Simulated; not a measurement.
# C5H10O3: molecular dynamics (part 1 of 2)

The run: molecular dynamics of C5H10O3, SMILES OCC1OCCCO1. Method and program: UKS r2SCAN/def2-SVP.

The geometry comes from this level: PBE0-D4/def2-TZVP. Figures and captions count atoms from 1; the log counts them from 0 in places.

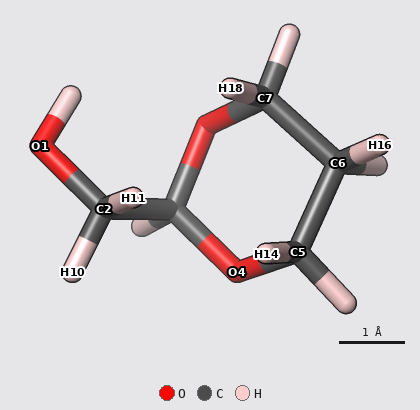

*The input geometry (stick view, seen at a tilt; atoms are numbered from 1 in the order of the input).*

### Input file
```yaml
crystal:
  periodic: [false, false, false]
  atoms:
    - {symbol: O, position_ang: [-0.330752, -0.465755, 2.764557]}
    - {symbol: C, position_ang: [-0.696934, -0.890064, 1.475903]}
    - {symbol: C, position_ang: [-0.996396, 0.313590, 0.590576]}
    - {symbol: O, position_ang: [-1.398746, -0.039956, -0.698803]}
    - {symbol: C, position_ang: [-0.356214, -0.509787, -1.535488]}
    - {symbol: C, position_ang: [0.778592, 0.492550, -1.578123]}
    - {symbol: C, position_ang: [1.200548, 0.802048, -0.157213]}
    - {symbol: O, position_ang: [0.082221, 1.223183, 0.607547]}
    - {symbol: H, position_ang: [0.221263, 0.316046, 2.649428]}
    - {symbol: H, position_ang: [-1.604713, -1.490715, 1.562001]}
    - {symbol: H, position_ang: [0.079932, -1.527338, 1.033125]}
    - {symbol: H, position_ang: [-1.831829, 0.867549, 1.024921]}
    - {symbol: H, position_ang: [-0.807840, -0.653089, -2.517976]}
    - {symbol: H, position_ang: [0.009884, -1.486937, -1.192081]}
    - {symbol: H, position_ang: [0.438446, 1.410499, -2.065211]}
    - {symbol: H, position_ang: [1.621449, 0.092893, -2.148955]}
    - {symbol: H, position_ang: [1.916496, 1.623874, -0.113809]}
    - {symbol: H, position_ang: [1.674582, -0.078570, 0.299582]}
basis:
  gaussian: {orbitals: def2-SVP}
magnetization: {spin_polarized: true, initial_magnetization: 0}
hamiltonian: {xc: {name: r2SCAN}}
md: {timestep: 2 fs, n_steps: 20, ensemble: nve, temperature: 700, initial_velocities: maxwell_boltzmann, seed: 578}
```

Hardware: 2 CPU threads, shared host.

Command:
```bash
dft run in.yaml --threads 2 --pin off --events-out ev --progress --plain --max-ram 22528MiB --backend cpu
```

### The program's output
```
Functional definition: r2SCAN
  name "r2SCAN"
  cite "Furness, Kaplan, Ning, Perdew & Sun, J. Phys. Chem. Lett. 11, 8208 (2020) doi:10.1021/acs.jpclett.0c02405"
  cite "Furness, Kaplan, Ning, Perdew & Sun, J. Phys. Chem. Lett. 11, 9248 (2020) doi:10.1021/acs.jpclett.0c03077"
  parent r2scan
  parameter k0 = 0.174
  parameter k1 = 0.065
  parameter a1 = 4.9479
  exchange = r2scan_x(k0 = k0, k1 = k1, a1 = a1)
  correlation = r2scan_c
1799 factors; their error is unknown
mean field evaluation 1: about -11464.0146 eV, gradient 4.7e1 eV
mean field evaluation 2: about -11458.5544 eV, gradient 6.0e1 eV
mean field evaluation 4: about -11473.6306 eV, gradient 2.8e0 eV
mean field evaluation 8: about -11473.6801 eV, gradient 9.1e-2 eV
mean field evaluation 16: about -11473.5846 eV, gradient 1.8e-3 eV
mean field -11473.58460479 eV, -421.6464571509 hartree, gradient 3.0e-5 eV, S^2 0.000000; 0 other end points of the search recorded, 0 dependent functions left out
the calculation of the forces begins
reference -11473.58461704 eV, -421.6464576013 hartree; 32, 32 occupied and 130, 130 virtual orbitals, 1799 factors
md step     0: t =     0.00 fs  T =   700.0 K  F+E_penalty+E_count = -11473.58460479 eV  E_kin = 1.447712 eV  conserved = -11472.13689280 eV  (34 SCF iters)
these checks for a lower state are left out or cut short: starts, cluster_reference, orbital_swaps, neighbouring_geometries, increment
1799 factors; their error is unknown
mean field -11473.07173438 eV, -421.6276095111 hartree, gradient 9.7e-6 eV, S^2 0.000000; 0 other end points of the search recorded, 0 dependent functions left out
[... from here on the field's lines of each further geometry are left out, up to the last ...]
md step     1: t =     2.00 fs  T =   524.2 K  F+E_penalty+E_count = -11473.07173438 eV  E_kin = 1.084094 eV  conserved = -11471.98764028 eV  (34 SCF iters)
md step     2: t =     4.00 fs  T =   424.2 K  F+E_penalty+E_count = -11472.91545287 eV  E_kin = 0.877394 eV  conserved = -11472.03805918 eV  (33 SCF iters)
md step     3: t =     6.00 fs  T =   271.4 K  F+E_penalty+E_count = -11472.58722337 eV  E_kin = 0.561334 eV  conserved = -11472.02588925 eV  (34 SCF iters)
md step     4: t =     8.00 fs  T =   214.6 K  F+E_penalty+E_count = -11472.52769246 eV  E_kin = 0.443762 eV  conserved = -11472.08393072 eV  (34 SCF iters)
md step     5: t =    10.00 fs  T =   279.2 K  F+E_penalty+E_count = -11472.67342788 eV  E_kin = 0.577418 eV  conserved = -11472.09600968 eV  (34 SCF iters)
md step     6: t =    12.00 fs  T =   315.4 K  F+E_penalty+E_count = -11472.72522746 eV  E_kin = 0.652315 eV  conserved = -11472.07291232 eV  (34 SCF iters)
md step     7: t =    14.00 fs  T =   323.7 K  F+E_penalty+E_count = -11472.76403962 eV  E_kin = 0.669515 eV  conserved = -11472.09452429 eV  (33 SCF iters)
md step     8: t =    16.00 fs  T =   338.5 K  F+E_penalty+E_count = -11472.83966875 eV  E_kin = 0.700085 eV  conserved = -11472.13958335 eV  (35 SCF iters)
md step     9: t =    18.00 fs  T =   278.7 K  F+E_penalty+E_count = -11472.65017962 eV  E_kin = 0.576455 eV  conserved = -11472.07372458 eV  (35 SCF iters)
md step    10: t =    20.00 fs  T =   330.3 K  F+E_penalty+E_count = -11472.80418677 eV  E_kin = 0.683111 eV  conserved = -11472.12107598 eV  (34 SCF iters)
md step    11: t =    22.00 fs  T =   315.9 K  F+E_penalty+E_count = -11472.76234573 eV  E_kin = 0.653428 eV  conserved = -11472.10891739 eV  (35 SCF iters)
md step    12: t =    24.00 fs  T =   299.2 K  F+E_penalty+E_count = -11472.75371773 eV  E_kin = 0.618737 eV  conserved = -11472.13498024 eV  (34 SCF iters)
md step    13: t =    26.00 fs  T =   297.9 K  F+E_penalty+E_count = -11472.73449346 eV  E_kin = 0.616145 eV  conserved = -11472.11834799 eV  (34 SCF iters)
md step    14: t =    28.00 fs  T =   265.7 K  F+E_penalty+E_count = -11472.65551858 eV  E_kin = 0.549458 eV  conserved = -11472.10606075 eV  (34 SCF iters)
md step    15: t =    30.00 fs  T =   295.7 K  F+E_penalty+E_count = -11472.72954332 eV  E_kin = 0.611516 eV  conserved = -11472.11802774 eV  (34 SCF iters)
md step    16: t =    32.00 fs  T =   367.2 K  F+E_penalty+E_count = -11472.91378235 eV  E_kin = 0.759327 eV  conserved = -11472.15445564 eV  (34 SCF iters)
md step    17: t =    34.00 fs  T =   392.8 K  F+E_penalty+E_count = -11472.92702342 eV  E_kin = 0.812472 eV  conserved = -11472.11455117 eV  (33 SCF iters)
md step    18: t =    36.00 fs  T =   444.6 K  F+E_penalty+E_count = -11473.05780662 eV  E_kin = 0.919473 eV  conserved = -11472.13833335 eV  (34 SCF iters)
md step    19: t =    38.00 fs  T =   416.0 K  F+E_penalty+E_count = -11473.00095719 eV  E_kin = 0.860377 eV  conserved = -11472.14057973 eV  (33 SCF iters)
the calculation of the forces begins
reference -11472.90757429 eV, -421.6215767392 hartree; 32, 32 occupied and 130, 130 virtual orbitals, 1799 factors
1799 factors; their error is unknown
mean field -11472.90756198 eV, -421.6215762869 hartree, gradient 2.6e-5 eV, S^2 0.000000; 1 other end points of the search recorded, 0 dependent functions left out
the calculation of the forces begins
reference -11472.90757429 eV, -421.6215767392 hartree; 32, 32 occupied and 130, 130 virtual orbitals, 1799 factors
md step    20: t =    40.00 fs  T =   374.6 K  F+E_penalty+E_count = -11472.90756198 eV  E_kin = 0.774737 eV  conserved = -11472.13282535 eV  (35 SCF iters)
```

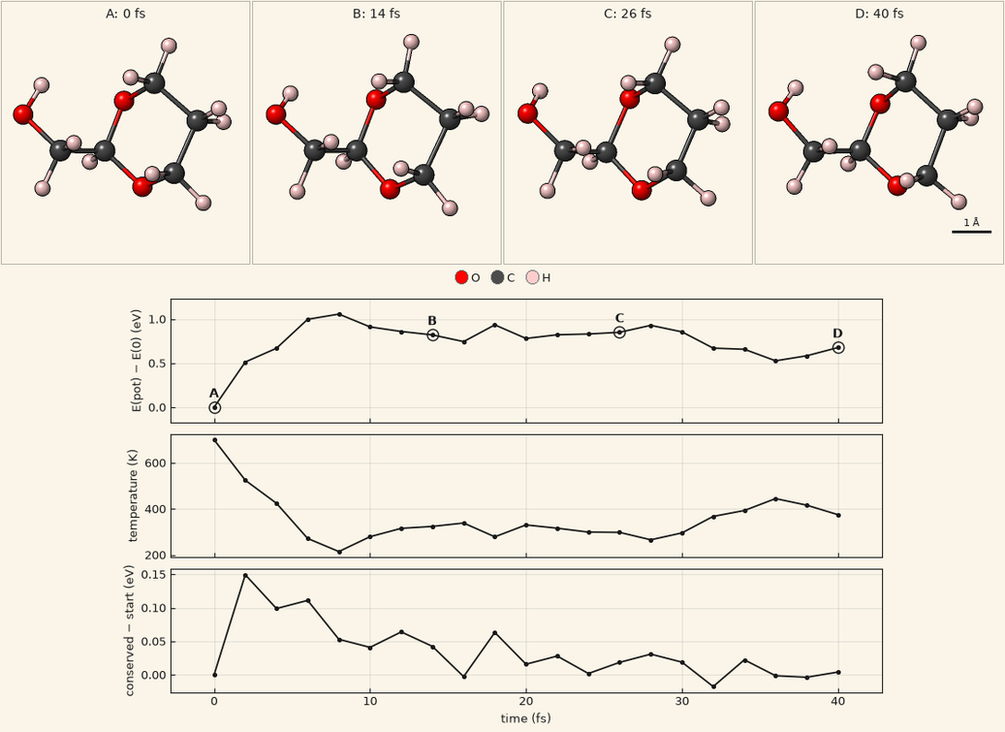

*Frames of the molecular dynamics (ball-and-stick, seen at a tilt) above the curves, on which the letters mark them.*

The trajectory kept here has 21 frames over 40 fs. The temperature starts at 700 K, ranges from 215 to 700 K and averages 345 K over the second half. The potential energy ends 0.677 eV above its first value. The conserved quantity stays within 0.17 eV. After an unweighted best fit of the last frame on the first, the root-mean-square displacement is 0.13 Å, and O1 has moved furthest (0.25 Å).

```
Total energy: -11472.90757429 eV, -421.6215767392 hartree
Atom 0 at    -0.186983    -0.537428     2.730891 Å, force    -0.756783    -0.904230     0.195711 eV/Å
Atom 1 at    -0.759026    -0.864224     1.483181 Å, force     1.587535     1.969516    -0.055820 eV/Å
Atom 2 at    -1.002205     0.364687     0.558017 Å, force    -2.211047    -0.431843     0.712792 eV/Å
Atom 3 at    -1.368696    -0.013399    -0.728227 Å, force    -2.010633    -0.668275    -0.155274 eV/Å
Atom 4 at    -0.403482    -0.567331    -1.535221 Å, force     2.054062     1.391742    -0.046173 eV/Å
Atom 5 at     0.792954     0.440927    -1.489720 Å, force     0.673025     0.109688    -0.644359 eV/Å
Atom 6 at     1.223083     0.791732    -0.076786 Å, force    -0.121019    -0.605490     1.372600 eV/Å
Atom 7 at    -0.012171     1.277248     0.538822 Å, force     2.639482     0.905219     0.793191 eV/Å
Atom 8 at     0.113892     0.345525     2.632738 Å, force     0.687399     1.651696     0.015728 eV/Å
Atom 9 at    -1.656349    -1.377924     1.645378 Å, force    -1.812360    -1.077616     0.054747 eV/Å
Atom 10 at    -0.042183    -1.471351     0.983309 Å, force     0.610819    -1.278925    -0.917629 eV/Å
Atom 11 at    -1.889222     0.949865     0.898883 Å, force     0.202375    -0.372346     0.220796 eV/Å
Atom 12 at    -0.766455    -0.641163    -2.554155 Å, force    -0.455926     0.178976    -0.505786 eV/Å
Atom 13 at    -0.119336    -1.586310    -1.272001 Å, force     0.344738    -0.508822     0.465350 eV/Å
Atom 14 at     0.472285     1.431310    -1.868915 Å, force    -0.473169    -0.316923    -0.162528 eV/Å
Atom 15 at     1.628683     0.199429    -2.160735 Å, force     0.222188    -0.511782     0.104432 eV/Å
Atom 16 at     1.950420     1.627024     0.027862 Å, force    -0.375436    -0.162578    -0.481824 eV/Å
Atom 17 at     1.697932    -0.037277     0.577148 Å, force    -0.805250     0.631994    -0.965955 eV/Å
Dipole moment:     0.326029    -0.008907    -0.399714 e Å
```

### Trajectory as extended XYZ (Å, eV, eV/Å), 12 of the 21 frames kept, from step=0 to step=20
```
18
Properties=species:S:1:pos:R:3:forces:R:3 step=0 time_fs=0.0 energy=-11473.58461 temperature=700.0
O    -0.3308   -0.4658    2.7646   -0.1780  -0.1651   0.1742
C    -0.6969   -0.8901    1.4759    0.1079   0.2523   0.3150
C    -0.9964    0.3136    0.5906   -0.0263  -0.1223  -0.0493
O    -1.3987   -0.0400   -0.6988   -0.1848   0.0524  -0.0947
C    -0.3562   -0.5098   -1.5355   -0.0662   0.1280   0.0452
C     0.7786    0.4925   -1.5781   -0.0103  -0.1040   0.1058
C     1.2005    0.8020   -0.1572   -0.1181   0.0685  -0.0326
O     0.0822    1.2232    0.6075    0.0336   0.2036   0.1271
H     0.2213    0.3160    2.6494    0.1665   0.2160  -0.1150
H    -1.6047   -1.4907    1.5620   -0.2659  -0.2084  -0.0226
H     0.0799   -1.5273    1.0331    0.2155  -0.2345  -0.2108
H    -1.8318    0.8675    1.0249   -0.2536   0.1598   0.1585
H    -0.8078   -0.6531   -2.5180   -0.1144  -0.0679  -0.3060
H     0.0099   -1.4869   -1.1921    0.1409  -0.3129   0.0793
H     0.4384    1.4105   -2.0652   -0.1124   0.2753  -0.1311
H     1.6214    0.0929   -2.1490    0.2460  -0.0951  -0.1836
H     1.9165    1.6239   -0.1138    0.2414   0.2308   0.0093
H     1.6746   -0.0786    0.2996    0.1781  -0.2764   0.1311
18
Properties=species:S:1:pos:R:3:forces:R:3 step=2 time_fs=4.0 energy=-11472.91545 temperature=424.2
O    -0.3227   -0.4868    2.7336    1.2919   2.3640   1.3368
C    -0.6986   -0.8561    1.4790   -0.3375  -2.1897  -1.8538
C    -0.9537    0.3483    0.5700   -2.7553  -1.4545   0.9231
O    -1.4033   -0.0790   -0.6900   -0.4625   0.5972   0.4823
C    -0.4072   -0.5148   -1.5190    1.7690  -0.5361  -0.9419
C     0.8034    0.5212   -1.5794   -1.1117  -0.6817  -0.4042
C     1.2202    0.8045   -0.1327   -1.0964  -0.5572  -0.6999
O     0.0558    1.2233    0.6184    2.5991   1.6831  -0.7393
H     0.1721    0.4165    2.6788   -1.2101  -2.2072  -0.1418
H    -1.6228   -1.5609    1.4792    1.0504   1.2667   0.2654
H     0.0898   -1.5211    0.9619   -0.5731   0.5754   0.5620
H    -1.8054    0.9162    0.9484   -0.4483   0.0570   0.4351
H    -0.9534   -0.7793   -2.4763    1.0676   0.3722   0.4780
H     0.1299   -1.4480   -1.1301   -0.7934   0.3961  -0.3864
H     0.5300    1.4657   -2.0986    0.0749  -0.3269   0.0511
H     1.5971   -0.0310   -2.1181    0.1275   0.5010  -0.0138
H     1.9707    1.5892   -0.0777    0.2197   0.2156   0.2949
H     1.5611   -0.1511    0.2777    0.5881  -0.0750   0.3523
18
Properties=species:S:1:pos:R:3:forces:R:3 step=4 time_fs=8.0 energy=-11472.52769 temperature=214.6
O    -0.3081   -0.4980    2.7150   -0.1185  -0.5020   1.7115
C    -0.7028   -0.8449    1.4610    1.1452   1.0245  -1.2286
C    -0.9448    0.3654    0.5609   -4.4801  -0.9187   1.7764
O    -1.4124   -0.1123   -0.6767   -0.8062   1.1466   0.6744
C    -0.4357   -0.5245   -1.5126    2.9825   0.9267  -0.0324
C     0.8149    0.5406   -1.5848   -0.7694  -1.4778  -0.1715
C     1.2267    0.8002   -0.1167    0.2184  -0.9062  -0.1309
O     0.0530    1.2387    0.6224    3.0094   1.7030  -1.1344
H     0.0333    0.3880    2.6860    0.4127   0.8537  -0.1221
H    -1.5311   -1.4799    1.4347   -2.1810  -1.0046   0.3682
H     0.0386   -1.4490    0.9578    0.9903  -0.6220  -0.3719
H    -1.8412    0.9715    0.9358    0.7469  -0.7897  -0.0334
H    -0.9593   -0.8576   -2.3927    0.2609   0.1288  -1.2248
H     0.1459   -1.3705   -1.1162   -0.2266  -0.7553   0.1022
H     0.6276    1.4820   -2.1282   -0.1594  -0.1200  -0.0239
H     1.5958   -0.0821   -2.0931   -0.1006   0.7930   0.1296
H     2.0505    1.5842   -0.0031   -1.0484  -0.9532   0.0175
H     1.5360   -0.2307    0.3066    0.1241   1.4729  -0.3060
```

The run behind this (18 atoms in its input) took 4.6 min (wall time) on 2 threads of AMD EPYC 7R13. The machine was shared, so the time is rough. The program was a development build.
